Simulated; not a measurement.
**CH₈AlBSi: a spread of methods and bases**

Aim: run CH₈AlBSi under a spread of inputs, and see what each costs and gives.

Program: an electronic-structure code, Gaussian basis. Level of theory: the settings change from run to run. These are calculated values, not measurements.

## Step 1: The relaxed structure

An earlier PBE0-D4 in a triple-zeta def2 set relaxation fixed the geometry.

SMILES `[BH2][AlH][CH2][SiH3]`, 12 atoms, charge 0, spin multiplicity 1.

Atoms are counted from 1 here; the program's logs count them from 0.

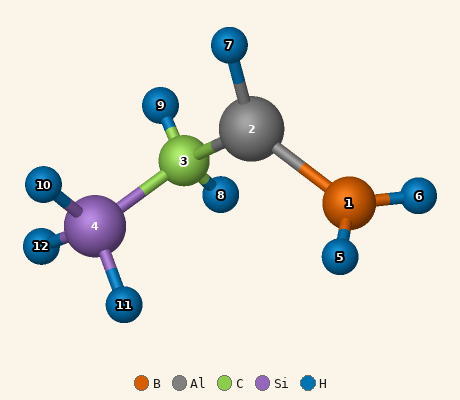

The structure; boron orange, aluminium grey, carbon green, silicon purple, hydrogen blue; atoms are numbered from 1 in the order of the file.

## Step 2: B97M-V/def2-TZVPD

Input file in.yaml:

```yaml
crystal:
  periodic: [false, false, false]
  atoms:
    - {symbol: B, position_ang: [-1.844720, 1.900565, -0.223632]}
    - {symbol: Al, position_ang: [-0.031823, 1.186860, 0.608962]}
    - {symbol: C, position_ang: [0.310997, -0.728648, 0.836556]}
    - {symbol: Si, position_ang: [1.075161, -1.521601, -0.668840]}
    - {symbol: H, position_ang: [-1.999465, 2.061051, -1.403389]}
    - {symbol: H, position_ang: [-2.805150, 2.183550, 0.439324]}
    - {symbol: H, position_ang: [1.118310, 2.202187, 1.047952]}
    - {symbol: H, position_ang: [-0.620438, -1.261821, 1.056972]}
    - {symbol: H, position_ang: [0.994364, -0.873432, 1.680831]}
    - {symbol: H, position_ang: [2.333416, -0.818638, -1.048289]}
    - {symbol: H, position_ang: [0.144519, -1.425427, -1.828897]}
    - {symbol: H, position_ang: [1.401929, -2.959843, -0.463549]}
basis:
  gaussian: {orbitals: def2-TZVPD}
hamiltonian: {xc: {name: B97M-V}}
output: {forces: true}
```

On the command line:

```bash
$ dft run in.yaml --threads 2 --pin off --events-out ev --progress --plain --max-ram 4352MiB
```

The program printed:

```text
Functional definition: B97M-V
  name "B97M-V"
  cite "Mardirossian & Head-Gordon, J. Chem. Phys. 142, 074111 (2015) doi:10.1063/1.4907719"
  cite "Becke, J. Chem. Phys. 107, 8554 (1997) doi:10.1063/1.475007"
  cite "Vydrov & Van Voorhis, J. Chem. Phys. 133, 244103 (2010) doi:10.1063/1.3521275"
  # Of w^i u^j: cxij and so on, Table III.
  parameter cx00 = 1.000
  parameter cx01 = 1.308
  parameter cx02 = 1.901
  parameter cx10 = 0.416
  parameter cx11 = 3.070
  parameter css00 = 1.000
  parameter css02 = -1.855
  parameter css10 = -5.668
  parameter css32 = -20.497
  parameter css42 = -20.364
  parameter cos00 = 1.000
  parameter cos01 = 1.573
  parameter cos03 = -6.298
  parameter cos10 = 2.535
  parameter cos32 = -6.427
  parameter b = 6.0
  parameter c = 0.01
  gx(w, u) = cx00 + cx01*u + cx02*u^2 + (cx10 + cx11*u)*w
  gss(w, u) = css00 + css02*u^2 + css10*w + (css32*w^3 + css42*w^4)*u^2
  gos(w, u) = cos00 + cos01*u + cos03*u^3 + cos10*w + cos32*w^3*u^2
  exchange = spin_sum(e_x_unif_s*gx(b97_w, b97_u_x))
  correlation = spin_sum(e_c_pw_mod_same_spin*gss(b97_w, b97_u_same))
      + integral(e_c_pw_mod_opposite_spin*gos(b97_w_opposite, b97_u_opposite)) + vv10(b, c)
1286 factors; their error is unknown
mean field evaluation 1: about -16306.1796 eV, gradient 5.7e1 eV
mean field evaluation 2: about -16292.8290 eV, gradient 8.0e1 eV
mean field evaluation 4: about -16314.5986 eV, gradient 4.8e0 eV
mean field evaluation 8: about -16314.6878 eV, gradient 9.0e-2 eV
mean field evaluation 16: about -16314.6639 eV, gradient 1.6e-4 eV
mean field -16314.66389149 eV, -599.5528395360 hartree, gradient 2.9e-5 eV, S^2 0.000000; 0 other end points of the search recorded, 0 dependent functions left out
the calculation of the forces begins
reference -16314.66399738 eV, -599.5528434273 hartree; 23, 23 occupied and 209, 209 virtual orbitals, 1286 factors
Total energy: -16314.66399738 eV, -599.5528434273 hartree
Atom 0 at    -1.844720     1.900565    -0.223632 Å, force     0.120013    -0.046282     0.050915 eV/Å
Atom 1 at    -0.031823     1.186860     0.608962 Å, force    -0.119641     0.031143    -0.035850 eV/Å
Atom 2 at     0.310997    -0.728648     0.836556 Å, force     0.024536    -0.000131    -0.020392 eV/Å
Atom 3 at     1.075161    -1.521601    -0.668840 Å, force    -0.046209     0.006676     0.132456 eV/Å
Atom 4 at    -1.999465     2.061051    -1.403389 Å, force    -0.024698     0.005696     0.068016 eV/Å
Atom 5 at    -2.805150     2.183550     0.439324 Å, force     0.034488    -0.004953    -0.062069 eV/Å
Atom 6 at     1.118310     2.202187     1.047952 Å, force    -0.022099    -0.033396    -0.008884 eV/Å
Atom 7 at    -0.620438    -1.261821     1.056972 Å, force     0.132639     0.045920    -0.014917 eV/Å
Atom 8 at     0.994364    -0.873432     1.680831 Å, force    -0.096274    -0.011752    -0.099263 eV/Å
Atom 9 at     2.333416    -0.818638    -1.048289 Å, force    -0.033715    -0.021647    -0.000243 eV/Å
Atom 10 at     0.144519    -1.425427    -1.828897 Å, force     0.028678    -0.003735     0.023186 eV/Å
Atom 11 at     1.401929    -2.959843    -0.463549 Å, force     0.002280     0.032460    -0.032955 eV/Å
Dipole moment:    -0.160506    -0.044095     0.191938 e Å
```

Run time: 21 s. Hardware: 2 threads of Arm Neoverse V2, shared host.

Largest force 0.141 eV/Å, dipole 1.22 D.

## Step 3: revPBE0/def2-SVPD

Options: atoms shaken by 0.08 Å, D3(BJ) with three-body dispersion, high accuracy.

Input file in.yaml:

```yaml
crystal:
  periodic: [false, false, false]
  atoms:
    - {symbol: B, position_ang: [-1.850760, 2.031603, -0.261865]}
    - {symbol: Al, position_ang: [0.000320, 1.201892, 0.503475]}
    - {symbol: C, position_ang: [0.278472, -0.861874, 0.906689]}
    - {symbol: Si, position_ang: [1.128698, -1.415417, -0.755262]}
    - {symbol: H, position_ang: [-1.972608, 2.029395, -1.411404]}
    - {symbol: H, position_ang: [-2.604548, 2.204878, 0.347016]}
    - {symbol: H, position_ang: [1.079531, 2.343925, 1.104921]}
    - {symbol: H, position_ang: [-0.571127, -1.197307, 1.074715]}
    - {symbol: H, position_ang: [0.994233, -0.879024, 1.821093]}
    - {symbol: H, position_ang: [2.353708, -0.741475, -1.014164]}
    - {symbol: H, position_ang: [0.194110, -1.428555, -1.963131]}
    - {symbol: H, position_ang: [1.310496, -2.994018, -0.529358]}
basis:
  gaussian: {orbitals: def2-SVPD}
hamiltonian: {xc: {name: revPBE0}, dispersion: d3bjatm}
accuracy: high
output: {forces: true}
```

Launched as before.

The program printed:

```text
Functional definition: revPBE0
  name "revPBE0"
  cite "Zhang & Yang, Phys. Rev. Lett. 80, 890 (1998) doi:10.1103/PhysRevLett.80.890"
  cite "Adamo & Barone, J. Chem. Phys. 110, 6158 (1999) doi:10.1063/1.478522"
  cite "Perdew, Burke & Ernzerhof, Phys. Rev. Lett. 77, 3865 (1996) doi:10.1103/PhysRevLett.77.3865"
  parameter a = 0.25
  parameter kappa = 1.245
  parameter beta = 0.06672455060314922
  exchange = (1 - a)*pbe_x(kappa = kappa, mu = beta*pi^2/3) + a*exact_x
  correlation = pbe_c(beta = beta)
3059 factors; integrals over basis functions are off by at most 4.0e-9 eV
mean field evaluation 1: about -16298.9436 eV, gradient 4.8e1 eV
mean field evaluation 2: about -16293.4826 eV, gradient 6.0e1 eV
mean field evaluation 4: about -16305.1014 eV, gradient 2.3e0 eV
mean field evaluation 8: about -16305.2001 eV, gradient 9.4e-2 eV
mean field evaluation 16: about -16305.2001 eV, gradient 1.0e-5 eV
mean field -16305.20011137 eV, -599.2050520312 hartree, gradient 9.5e-8 eV, S^2 0.000000; 0 other end points of the search recorded, 0 dependent functions left out
the calculation of the forces begins
reference -16305.20011771 eV, -599.2050522643 hartree; 23, 23 occupied and 129, 129 virtual orbitals, 3059 factors
Total energy: -16305.68826159 eV, -599.2229912211 hartree
Atom 0 at    -1.850760     2.031603    -0.261865 Å, force     7.829887    -2.846597    -4.463174 eV/Å
Atom 1 at     0.000320     1.201892     0.503475 Å, force     0.058627     0.045502     1.126472 eV/Å
Atom 2 at     0.278472    -0.861874     0.906689 Å, force    10.052906     5.766680    -1.996854 eV/Å
Atom 3 at     1.128698    -1.415417    -0.755262 Å, force    -2.220879    -3.194864     1.584694 eV/Å
Atom 4 at    -1.972608     2.029395    -1.411404 Å, force    -0.363527     0.389168    -1.346495 eV/Å
Atom 5 at    -2.604548     2.204878     0.347016 Å, force    -7.227390     2.025833     5.667134 eV/Å
Atom 6 at     1.079531     2.343925     1.104921 Å, force    -0.293020    -0.733667    -0.418539 eV/Å
Atom 7 at    -0.571127    -1.197307     1.074715 Å, force    -8.623778    -3.850322     1.646499 eV/Å
Atom 8 at     0.994233    -0.879024     1.821093 Å, force    -1.026787    -0.197975    -1.502008 eV/Å
Atom 9 at     2.353708    -0.741475    -1.014164 Å, force     1.200283     0.737142    -0.279055 eV/Å
Atom 10 at     0.194110    -1.428555    -1.963131 Å, force     0.298541     0.484636     0.427875 eV/Å
Atom 11 at     1.310496    -2.994018    -0.529358 Å, force     0.315137     1.374464    -0.446548 eV/Å
Dipole moment:    -0.098722     0.062962     0.005588 e Å
```

It took 14 s on 2 threads of Arm Neoverse V2, shared host; peak memory 0.73 GiB.

Largest force 11.760 eV/Å, dipole 0.56 D.

## Step 4: RPA/def2-TZVP

This run has charge +1, multiplicity 2.

Input file in.yaml:

```yaml
crystal:
  periodic: [false, false, false]
  atoms:
    - {symbol: B, position_ang: [-1.844720, 1.900565, -0.223632]}
    - {symbol: Al, position_ang: [-0.031823, 1.186860, 0.608962]}
    - {symbol: C, position_ang: [0.310997, -0.728648, 0.836556]}
    - {symbol: Si, position_ang: [1.075161, -1.521601, -0.668840]}
    - {symbol: H, position_ang: [-1.999465, 2.061051, -1.403389]}
    - {symbol: H, position_ang: [-2.805150, 2.183550, 0.439324]}
    - {symbol: H, position_ang: [1.118310, 2.202187, 1.047952]}
    - {symbol: H, position_ang: [-0.620438, -1.261821, 1.056972]}
    - {symbol: H, position_ang: [0.994364, -0.873432, 1.680831]}
    - {symbol: H, position_ang: [2.333416, -0.818638, -1.048289]}
    - {symbol: H, position_ang: [0.144519, -1.425427, -1.828897]}
    - {symbol: H, position_ang: [1.401929, -2.959843, -0.463549]}
basis:
  gaussian: {orbitals: def2-TZVP}
total_charge: 1
magnetization: {spin_polarized: true, initial_magnetization: 1}
hamiltonian: {xc: {name: HF}}
correlation: {method: rpa}
```

The command is unchanged.

The program printed:

```text
Functional definition: HF
  name "HF"
  cite "Fock, Z. Phys. 61, 126 (1930) doi:10.1007/BF01340294"
  parent pbe
  exchange = exact_x
  correlation = 0
1233 factors; integrals over basis functions are off by at most 1.3e-3 eV
mean field evaluation 1: about -16259.1851 eV, gradient 3.1e1 eV
mean field evaluation 2: about -16259.1968 eV, gradient 3.1e1 eV
mean field evaluation 4: about -16264.9277 eV, gradient 3.2e0 eV
mean field evaluation 8: about -16265.1149 eV, gradient 2.4e-1 eV
mean field evaluation 16: about -16265.1260 eV, gradient 2.5e-6 eV
mean field evaluation 32: about -16264.4697 eV, gradient 3.6e0 eV
mean field -16265.12604914 eV, -597.7323574076 hartree, gradient 2.5e-6 eV, S^2 0.776226; 5 other end points of the search recorded, 0 dependent functions left out
12 core orbitals not correlated: weight in the atoms' cores, before any rotation towards them, 1.000 or more for the frozen orbitals, at most 0.000 for the correlated occupied ones
reference -16265.12604914 eV, -597.7323574076 hartree; 11, 10 occupied and 161, 162 virtual orbitals, 1233 factors
Total energy: -16281.04501251 eV, -598.3173685212 hartree
```

Run time: 11 s. Hardware: 2 threads of Arm Neoverse V2, shared host.

⟨S²⟩ 0.776.

## Step 5: B2GP-PLYP/ANO-RCC-VTZP

Changes to in.yaml since step 4:

```diff
@@ -16,6 +16,4 @@
 basis:
-  gaussian: {orbitals: def2-TZVP}
-total_charge: 1
-magnetization: {spin_polarized: true, initial_magnetization: 1}
-hamiltonian: {xc: {name: HF}}
-correlation: {method: rpa}
+  gaussian: {orbitals: ANO-RCC-VTZP}
+hamiltonian: {xc: {name: B2GP-PLYP}}
+output: {forces: true}
```

The command is unchanged.

The program printed:

```text
Functional definition: B2GP-PLYP
  name "B2GP-PLYP"
  cite "Karton, Tarnopolsky, Lamère, Schatz & Martin, J. Phys. Chem. A 112, 12868 (2008) doi:10.1021/jp801805p"
  cite "Becke, Phys. Rev. A 38, 3098 (1988) doi:10.1103/PhysRevA.38.3098"
  cite "Lee, Yang & Parr, Phys. Rev. B 37, 785 (1988) doi:10.1103/PhysRevB.37.785"
  parameter a = 0.65
  parameter c = 0.36
  exchange = (1 - a)*b88_x + a*exact_x
  correlation = (1 - c)*lyp_c + c*(mp2_os + mp2_ss)
1413 factors; integrals over basis functions are off by at most 1.5e-3 eV
mean field evaluation 1: about -16326.9505 eV, gradient 3.9e1 eV
mean field evaluation 2: about -16327.0101 eV, gradient 3.9e1 eV
mean field evaluation 4: about -16330.6296 eV, gradient 3.0e0 eV
mean field evaluation 8: about -16330.6621 eV, gradient 1.0e-1 eV
mean field evaluation 16: about -16330.6622 eV, gradient 2.9e-4 eV
mean field -16330.66217237 eV, -600.1407655142 hartree, gradient 4.3e-6 eV, S^2 0.000000; 0 other end points of the search recorded, 0 dependent functions left out
12 core orbitals not correlated: weight in the atoms' cores, before any rotation towards them, 1.000 or more for the frozen orbitals, at most 0.000 for the correlated occupied ones
reference -16330.66233663 eV, -600.1407715505 hartree; 11, 11 occupied and 217, 217 virtual orbitals, 1413 factors
second order -15.27757537 eV of doubles, -0.00000000 eV of singles
the calculation of the forces begins
Total energy: -16336.16226376 eV, -600.3428901447 hartree
Relativity: scalar
Atom 0 at    -1.844720     1.900565    -0.223632 Å, force    -0.221478     0.098630    -0.106587 eV/Å
Atom 1 at    -0.031823     1.186860     0.608962 Å, force     0.123240     0.130895     0.091199 eV/Å
Atom 2 at     0.310997    -0.728648     0.836556 Å, force    -0.022561    -0.053486     0.115679 eV/Å
Atom 3 at     1.075161    -1.521601    -0.668840 Å, force     0.112956    -0.162685    -0.182074 eV/Å
Atom 4 at    -1.999465     2.061051    -1.403389 Å, force     0.023805    -0.025965     0.192460 eV/Å
Atom 5 at    -2.805150     2.183550     0.439324 Å, force     0.157367    -0.049842    -0.105806 eV/Å
Atom 6 at     1.118310     2.202187     1.047952 Å, force    -0.113343    -0.098822    -0.044122 eV/Å
Atom 7 at    -0.620438    -1.261821     1.056972 Å, force     0.126934     0.064410    -0.015127 eV/Å
Atom 8 at     0.994364    -0.873432     1.680831 Å, force    -0.101392     0.005617    -0.105161 eV/Å
Atom 9 at     2.333416    -0.818638    -1.048289 Å, force    -0.151278    -0.079491     0.048871 eV/Å
Atom 10 at     0.144519    -1.425427    -1.828897 Å, force     0.106273    -0.008440     0.140555 eV/Å
Atom 11 at     1.401929    -2.959843    -0.463549 Å, force    -0.040523     0.179180    -0.029887 eV/Å
Dipole moment:    -0.127664    -0.038515     0.167210 e Å
```

Run time: 47 s. Hardware: 2 threads of Arm Neoverse V2, shared host; peak memory 0.93 GiB.

Largest force 0.269 eV/Å, dipole 1.03 D.

## Step 6: revPBE0/def2-SVP

This run has multiplicity 3, atoms shaken by 0.08 Å.

Input file in.yaml:

```yaml
crystal:
  periodic: [false, false, false]
  atoms:
    - {symbol: B, position_ang: [-1.687071, 1.744100, -0.296426]}
    - {symbol: Al, position_ang: [-0.038638, 1.201034, 0.504192]}
    - {symbol: C, position_ang: [0.297089, -0.698235, 0.879906]}
    - {symbol: Si, position_ang: [0.967147, -1.395191, -0.721494]}
    - {symbol: H, position_ang: [-1.954045, 2.196805, -1.518997]}
    - {symbol: H, position_ang: [-2.941014, 2.136561, 0.400966]}
    - {symbol: H, position_ang: [1.092886, 2.128238, 0.999585]}
    - {symbol: H, position_ang: [-0.589929, -1.212504, 1.144796]}
    - {symbol: H, position_ang: [0.914217, -0.830452, 1.789193]}
    - {symbol: H, position_ang: [2.273878, -0.834957, -1.127503]}
    - {symbol: H, position_ang: [0.235659, -1.473261, -1.854079]}
    - {symbol: H, position_ang: [1.455926, -3.049738, -0.316562]}
basis:
  gaussian: {orbitals: def2-SVP}
magnetization: {spin_polarized: true, initial_magnetization: 2}
hamiltonian: {xc: {name: revPBE0}}
```

Same command.

The program printed:

```text
Functional definition: revPBE0
  name "revPBE0"
  cite "Zhang & Yang, Phys. Rev. Lett. 80, 890 (1998) doi:10.1103/PhysRevLett.80.890"
  cite "Adamo & Barone, J. Chem. Phys. 110, 6158 (1999) doi:10.1063/1.478522"
  cite "Perdew, Burke & Ernzerhof, Phys. Rev. Lett. 77, 3865 (1996) doi:10.1103/PhysRevLett.77.3865"
  parameter a = 0.25
  parameter kappa = 1.245
  parameter beta = 0.06672455060314922
  exchange = (1 - a)*pbe_x(kappa = kappa, mu = beta*pi^2/3) + a*exact_x
  correlation = pbe_c(beta = beta)
1030 factors; integrals over basis functions are off by at most 1.2e-3 eV
mean field evaluation 1: about -16294.1912 eV, gradient 3.4e1 eV
mean field evaluation 2: about -16276.4317 eV, gradient 5.1e1 eV
mean field evaluation 4: about -16301.6524 eV, gradient 1.0e1 eV
mean field evaluation 8: about -16302.5964 eV, gradient 9.2e-1 eV
mean field evaluation 16: about -16302.7044 eV, gradient 5.1e-3 eV
mean field evaluation 32: about -16302.5430 eV, gradient 2.3e0 eV
mean field -16302.70438593 eV, -599.1133358129 hartree, gradient 5.3e-5 eV, S^2 2.007990; 2 other end points of the search recorded, 0 dependent functions left out
reference -16302.70442949 eV, -599.1133374139 hartree; 24, 22 occupied and 80, 82 virtual orbitals, 1030 factors
Total energy: -16302.70442949 eV, -599.1133374139 hartree
```

Wall time 4.2 s (2 threads of Arm Neoverse V2, shared host).

⟨S²⟩ 2.008.

## Step 7: wB97X/6-31G*

Set apart from the defaults: multiplicity 3, atoms shaken by 0.08 Å, density fitting with def2-universal-jkfit, a grid of angular degree 23, high accuracy, the search for lower states set to light.

Input file in.yaml:

```yaml
crystal:
  periodic: [false, false, false]
  atoms:
    - {symbol: B, position_ang: [-1.811666, 1.779517, -0.282903]}
    - {symbol: Al, position_ang: [-0.191603, 1.190444, 0.684472]}
    - {symbol: C, position_ang: [0.396678, -0.762189, 0.872378]}
    - {symbol: Si, position_ang: [1.141447, -1.700326, -0.498356]}
    - {symbol: H, position_ang: [-2.076894, 2.112436, -1.407511]}
    - {symbol: H, position_ang: [-2.827617, 2.272448, 0.548566]}
    - {symbol: H, position_ang: [1.042303, 2.160976, 0.844477]}
    - {symbol: H, position_ang: [-0.521869, -1.345164, 0.975736]}
    - {symbol: H, position_ang: [0.962397, -0.837322, 1.643440]}
    - {symbol: H, position_ang: [2.362180, -0.862205, -0.882522]}
    - {symbol: H, position_ang: [0.110155, -1.414583, -1.870317]}
    - {symbol: H, position_ang: [1.480844, -2.933900, -0.428502]}
basis:
  gaussian: {orbitals: "6-31G*", fitting: {mean_field: def2-universal-jkfit}, final_grid: {core_spheres: 8, valence_spheres: 7, degree: 23}}
magnetization: {spin_polarized: true, initial_magnetization: 2}
hamiltonian: {xc: {name: wB97X}}
accuracy: high
scf: {lower_state_search: light}
output: {forces: true}
```

The command is unchanged.

The program printed:

```text
Functional definition: wB97X
  name "wB97X"
  cite "Chai & Head-Gordon, J. Chem. Phys. 128, 084106 (2008) doi:10.1063/1.2834918"
  cite "Becke, J. Chem. Phys. 107, 8554 (1997) doi:10.1063/1.475007"
  parameter omega = 0.3/bohr
  parameter cx = 0.157706
  parameter cx1 = 0.726479
  parameter cx2 = 1.04760
  parameter cx3 = -5.70635
  parameter cx4 = 13.2794
  parameter css1 = -4.33879
  parameter css2 = 18.2308
  parameter css3 = -31.7430
  parameter css4 = 17.2901
  parameter cos1 = 2.37031
  parameter cos2 = -11.3995
  parameter cos3 = 6.58405
  parameter cos4 = -3.78132
  # The coefficients of nought are those of the uniform gas.
  exchange = spin_sum(e_x_unif_sr(omega)*poly(b97_u_x, 1 - cx, cx1, cx2, cx3, cx4)) + cx*exact_x_sr(omega)
      + exact_x_lr(omega)
  correlation = spin_sum(e_c_pw_same_spin*poly(b97_u_same, 1, css1, css2, css3, css4))
      + integral(e_c_pw_opposite_spin*poly(b97_u_opposite, 1, cos1, cos2, cos3, cos4))
550 factors; integrals over basis functions are off by at most 1.1e-1 eV
550 factors; integrals over basis functions are off by at most 8.1e-8 eV
mean field evaluation 1: about -16306.7847 eV, gradient 2.4e1 eV
mean field evaluation 2: about -16308.1757 eV, gradient 1.9e1 eV
mean field evaluation 4: about -16309.9475 eV, gradient 6.8e-1 eV
mean field evaluation 8: about -16309.9618 eV, gradient 4.8e-2 eV
mean field evaluation 16: about -16309.9620 eV, gradient 7.5e-4 eV
mean field -16309.96195319 eV, -599.3800464904 hartree, gradient 6.5e-8 eV, S^2 2.007509; 0 other end points of the search recorded, 0 dependent functions left out
the calculation of the forces begins
reference -16309.96194934 eV, -599.3800463490 hartree; 24, 22 occupied and 60, 62 virtual orbitals, 550 factors
Total energy: -16309.96194934 eV, -599.3800463490 hartree
Atom 0 at    -1.811666     1.779517    -0.282903 Å, force    -4.593781     2.019246    -0.149910 eV/Å
Atom 1 at    -0.191603     1.190444     0.684472 Å, force     2.214107    -1.713751     0.167492 eV/Å
Atom 2 at     0.396678    -0.762189     0.872378 Å, force    -5.354749     0.990702    -4.910183 eV/Å
Atom 3 at     1.141447    -1.700326    -0.498356 Å, force    -1.710652     7.901865    -4.292397 eV/Å
Atom 4 at    -2.076894     2.112436    -1.407511 Å, force     0.918670    -0.480506    -0.172601 eV/Å
Atom 5 at    -2.827617     2.272448     0.548566 Å, force     2.442020    -1.288561    -0.434084 eV/Å
Atom 6 at     1.042303     2.160976     0.844477 Å, force    -0.037457     0.414823     0.298506 eV/Å
Atom 7 at    -0.521869    -1.345164     0.975736 Å, force    -0.343204    -0.029352     0.796881 eV/Å
Atom 8 at     0.962397    -0.837322     1.643440 Å, force     3.865231    -0.489002     5.890753 eV/Å
Atom 9 at     2.362180    -0.862205    -0.882522 Å, force    -0.201502    -0.670939     0.009774 eV/Å
Atom 10 at     0.110155    -1.414583    -1.870317 Å, force     1.496741    -0.767638     2.084913 eV/Å
Atom 11 at     1.480844    -2.933900    -0.428502 Å, force     1.304577    -5.886887     0.710855 eV/Å
Dipole moment:     0.069848    -0.238399     0.608129 e Å
```

Run time: 3.3 s. Hardware: 2 threads of Arm Neoverse V2, shared host.

Largest force 9.154 eV/Å, dipole 3.16 D, ⟨S²⟩ 2.008.

[end of part 1 of 2]
